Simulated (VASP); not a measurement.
# The band structure of TiP

TiP (space group P6₃/mmc, No. 194), with a = 3.513 Å and c = 11.750 Å. The bands below were calculated in VASP with the PBEsol functional (10 × 10 × 3 k-points). Dots are the computed points. Zero is the Fermi level.

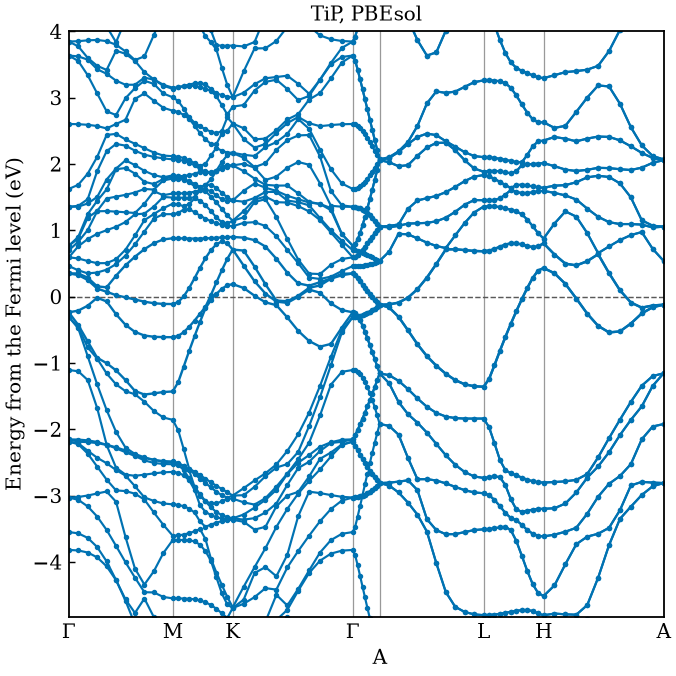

There is no gap: four bands pass through the Fermi level on the path. The lowest of them runs from −1.48 eV between M and Γ (about 27 % of the way from M) to 0.43 eV at H. Another, higher up, runs from −1.36 eV at L to 0.71 eV at K.

Cost of the run (VASP, SCF and bands, PBEsol, TiP, 8 atoms, k-mesh 10×10×3, cutoff 400 eV): 73 s of wall time on 8 MPI ranks of Intel Xeon Platinum 8259CL at 2.50GHz (Skylake/Cascade Lake), shared host.
